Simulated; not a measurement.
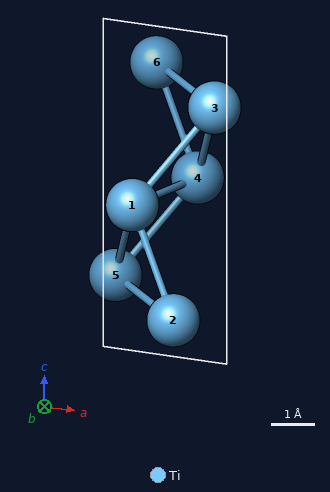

The input geometry (ball-and-stick view of the reduced cell, along the b axis; atoms are numbered from 1 in the order of the input). Near neighbours in the crystal (not all of them lie inside the picture): Ti has 12 Ti at 2.76 to 2.99 Å.

# Run report: Ti, single-point calculation

System: Ti (6 atoms in the cell).
Method: DFT PBEsol, scalar-relativistic, plane waves, PAW, no spin polarisation.

The structure derives from a Materials Project entry. It belongs to a series of runs on one base structure; here: band edges of the strained film's bulk. Figures and captions count atoms from 1; the log counts them from 0 in places.

Input file:
```yaml
crystal:
  lattice:
    - [5.6748362386, -2.74247e-05, -0.014285738]
    - [-2.8374592563, 8.5122323014, -0.0255394185]
    - [-1.6767779348, 1.0836787633, 2.1381408362]
  atoms:
    - { symbol: Ti, position: [0.2505016784, 0.4436257441, 0.5981994872] }
    - { symbol: Ti, position: [0.2505016784, 0.1102924108, 0.5981994872] }
    - { symbol: Ti, position: [0.2505016784, 0.7769590775, 0.5981994872] }
    - { symbol: Ti, position: [0.7494983216, 0.5563742559, 0.4018005128] }
    - { symbol: Ti, position: [0.7494983216, 0.2230409225, 0.4018005128] }
    - { symbol: Ti, position: [0.7494983216, 0.8897075892, 0.4018005128] }
basis:
  ecutwfc: 420
kpoints:
  mp_grid: { grid: [7, 4, 16] }
hamiltonian:
  xc: pbesol
scf:
  occupations: { method: gaussian, width: 0.1 }
output:
  forces: true
  stress: true
  eigenvalues: true
```

Run on 8 threads of Intel Xeon (Granite Rapids), 192 GiB of memory available, shared host.

Command:
```bash
dft run input.yaml --threads 8 --pin off --max-ram 20480MiB --backend cpu --events-out ev --progress --plain --runs-dir out
```

What the program printed:
```
Engine: dft, x86_64-unknown-linux-gnu
Pseudopotentials: kind: paw
Pseudopotential: Ti, paw, valence charge 12, recommended cutoff 420 eV (normal), Ti.paw
Functional definition: PBEsol
  exchange = pbesol_x
  correlation = pbesol_c
Crystal: 6 atoms, lattice volume = 103.281 Å³
Basis set: ecut = 420 eV, 1991 PW (Γ), exchange–correlation on 80×120×40 points (8 copies of the dense FFT grid, shifted against one another)
Bands: 44, of which v1, the nominal top of the filled ones, is band 36 counted from 1 (35 counted from 0)
Symmetry: 6 space group operations
Space group: P-1 (ITA 2), of the structure as read, at distance tolerance 4.7e-5 Å
k-points: 226 of 448
Non-local potential: Ti, projectors of the file, l = 0: 3, l = 1: 2, l = 2: 3, l = 3: 1
PAW form: soft (Blöchl's): semilocal exchange-correlation on the pseudo side does not see the compensation charge
PAW frozen core: Ti, regenerated for the run's functional, and the local potential with it (the file was generated under x = pbe(κ = 0.804, μ = 0.2195149727645171), c = pbe(β = 0.06672455060314922))
PAW one-centre angular grid: Ti, 590 points (default); XC on 64 Gauss nodes
Initial density: superposition of atomic densities (neutral atoms: chi_scale 0, normalization atom), corrected by the library's trained network
Initial wavefunctions: pseudopotential atomic-orbital guess
Functional: x = pbesol(κ = 0.804, μ = 0.12345679012345678), c = pbesol(β = 0.046)
SCF iter   1: F=—  HF=-14843.272770 eV  |F-HF|=—  |Δ(HF+E_count)|=         —  Δρ=7.47e-3  dr2=4.15e-2  ethr=1.77e-3  ⟨swp⟩=6.3  Hψ=39116  notcnv=0
preconditioner: auto → Kerker (q_TF=auto, 2.569 Å⁻¹)  [metal: Δε(μ)=0.001 eV  Ē_g=2.447 eV  σ=0.100 eV  W_gap=0.00  n_scr=28 (ndim 8)  ℏωp=17.9 eV  f_vac=0.000  D(μ)=6.97/eV (n_scr^D=72)]
SCF iter   2: F=—  HF=-14843.260071 eV  |F-HF|=—  |Δ(HF+E_count)|=   1.27e-2  Δρ=3.36e-3  dr2=8.67e-3  ethr=5.76e-5  ⟨swp⟩=2.1  Hψ=15907  notcnv=0  defer=233
SCF iter   3: F=—  HF=-14843.257806 eV  |F-HF|=—  |Δ(HF+E_count)|=   2.27e-3  Δρ=4.84e-4  dr2=1.07e-4  ethr=1.20e-5  ⟨swp⟩=3.0  Hψ=19799  notcnv=0  defer=233
SCF iter   4: F=—  HF=-14843.257842 eV  |F-HF|=—  |Δ(HF+E_count)|=   3.64e-5  Δρ=1.43e-4  dr2=1.70e-5  ethr=1.48e-7  ⟨swp⟩=2.2  Hψ=16676  notcnv=0  defer=233
SCF iter   5: F=—  HF=-14843.257813 eV  |F-HF|=—  |Δ(HF+E_count)|=   2.90e-5  Δρ=3.03e-5  dr2=7.30e-7  ethr=2.36e-8  ⟨swp⟩=2.0  Hψ=12321  notcnv=0  defer=233
SCF iter   6: F=-14843.257813 eV  HF=-14843.257813 eV  |F-HF|=7.47e-9  |Δ(HF+E_count)|=   1.62e-7  Δρ=5.22e-6  dr2=2.08e-8  ethr=1.39e-10  ⟨swp⟩=8.2  Hψ=36171  notcnv=0
the search or the solves at the SCF's close seem to have found levels that the self-consistency loop had missed (the run counts 1). By its estimate they hold under 1e-12 electrons; where the run keeps them, the occupations were computed again with them
SCF 1 converged in 6 iterations: F = -14843.257813 eV  dr2 = 2.08e-8
  greatest PAW one-centre occupation: 0.999 electrons in one spin orbital (limit 2), on the Ti atom at site 5 (counted from 0), in its partial waves of l = 0
SCF converged after 6 iterations
Free energy (F): -14843.257813 eV
Harris-Foulkes:  -14843.257813 eV  (|F-HF|=7.47e-9)
Internal energy: -14843.222076 eV  (E = F + TS)
E sigma→0 (E₀):  -14843.239944 eV
Entropy (-TS):   -0.035738 eV (-5.956 meV/atom)
Fermi energy:    13.352599 eV
--- Per-component energies (eV) ---
  E_band       = -935.280573
  E_kinetic    = 1633.992572
  E_local      = -4855.020275  (includes V_loc(G=0)·N_el)
  E_nonlocal   = 56.376985
  E_hartree    = 1990.551134
  E_xc         = -580.016885
  E_vxc        = -728.776865  (∫ρ·V_xc dr)
  E_paw        = -6134.880911  (= ΣΔE_a)
  E_vpaw       = -1022.956078  (= ΣTr[D̂ρ^β])
  E_aug_tail   = 0.000679  (compensation charges beyond the density's cutoff)
  E_ewald      = -6955.061680
  E_core_change = 0.836306  (= ΣΔE_core)
  E_smearing   = -0.035738  (= −TS)
  E_closure    = -0.000000  (closes the sum)
  Σ components = -14843.257813   (vs F -14843.257813, Δ=0.00e0)
--- Forces (eV/Å), atoms counted from 1 ---
  atom   1  Ti     0.00181111     0.00448623    -0.00166602
  atom   2  Ti     0.00181111     0.00448623    -0.00166602
  atom   3  Ti     0.00181111     0.00448623    -0.00166602
  atom   4  Ti    -0.00181111    -0.00448623     0.00166602
  atom   5  Ti    -0.00181111    -0.00448623     0.00166602
  atom   6  Ti    -0.00181111    -0.00448623     0.00166602
  max |Σ_I F_I| component: 4.34e-19 eV/Å
--- Stress (GPa, compression-positive) ---
       -6.298978       1.631479       0.023937
        1.631478      -3.834164       0.007541
        0.023938       0.007542       0.030361
  P = ⅓ Tr σ = -3.3676 GPa (-33.676 kbar)
--- Band table (eV; the first three rows and the last of 226) ---
  k-point 0: bands = ["-43.1667", "-43.0770", "-43.0770", "-43.0182", "-42.9907", "-42.9907", "-19.8903", "-19.6818", "-19.6818", "-19.5960", "-19.5960", "-19.4867", "-19.4867", "-19.3193", "-19.3193", "-19.2537", "-19.2537", "-19.2454", "-19.1834", "-19.1595", "-19.1503", "-19.1503", "-19.1091", "-19.0889", "7.1868", "9.7785", "9.7785", "10.6955", "11.6903", "11.6903", "11.9635", "11.9635", "12.7991", "12.7991", "13.7968", "13.7968", "13.8433", "14.1435", "14.1935", "14.2044", "14.2044", "14.4320", "14.5366", "14.5375"]
  k-point 1: bands = ["-43.1603", "-43.0859", "-43.0627", "-43.0181", "-42.9969", "-42.9877", "-19.8712", "-19.6979", "-19.6933", "-19.5916", "-19.5487", "-19.5330", "-19.4428", "-19.3264", "-19.3149", "-19.2702", "-19.2523", "-19.2435", "-19.2046", "-19.1688", "-19.1655", "-19.1614", "-19.1182", "-19.1113", "7.3432", "9.4762", "10.2392", "10.7630", "11.6280", "11.7412", "11.8572", "12.1493", "12.6861", "12.7769", "13.7856", "13.8485", "13.8827", "13.8887", "14.0980", "14.1167", "14.1799", "14.4999", "14.5382", "14.5513"]
  k-point 2: bands = ["-43.1421", "-43.0879", "-43.0454", "-43.0178", "-43.0056", "-42.9882", "-19.8182", "-19.7221", "-19.6949", "-19.6097", "-19.5203", "-19.4628", "-19.4478", "-19.3617", "-19.2976", "-19.2816", "-19.2739", "-19.2625", "-19.2399", "-19.2148", "-19.1938", "-19.1872", "-19.1754", "-19.1308", "7.7965", "9.3785", "10.7547", "10.9473", "11.5599", "11.8066", "11.9257", "12.2329", "12.5116", "12.6690", "13.2663", "13.6853", "13.7729", "13.9807", "14.1022", "14.1230", "14.1664", "14.4219", "14.5370", "14.5478"]
  k-point 225: bands = ["-43.1227", "-43.0625", "-43.0558", "-43.0447", "-43.0232", "-43.0038", "-19.7676", "-19.6911", "-19.6840", "-19.6726", "-19.5739", "-19.4073", "-19.3887", "-19.3625", "-19.2924", "-19.2853", "-19.2831", "-19.2388", "-19.2279", "-19.1951", "-19.1943", "-19.1696", "-19.1656", "-19.1259", "8.3495", "9.9673", "10.0289", "10.5479", "11.0643", "11.1766", "12.3923", "12.4871", "12.7861", "13.0061", "13.2267", "13.4244", "13.5985", "13.7722", "13.8962", "14.0157", "14.0656", "14.2873", "14.4054", "14.5917"]
```

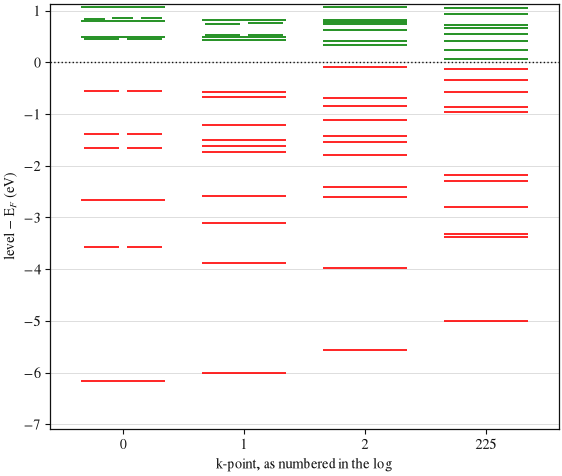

Kohn–Sham levels near the Fermi level (dotted) at the few k-points that the log prints; levels within 0.02 eV of each other stand side by side. The system is metallic on the full mesh.

Key numbers:

```csv
quantity,value
outcome,converged
space group (tolerance 0.01 Å),P-1 (2)
electrons treated,72
free energy,−14843.2578 eV
Fermi energy,13.353 eV
gap on the k-point mesh,none (metallic)
pressure,−3.37 GPa
largest force (length of the vector),0.005 eV/Å
wall time,5.1 s (CPU time 35 s)
peak memory,1.1 GiB
```
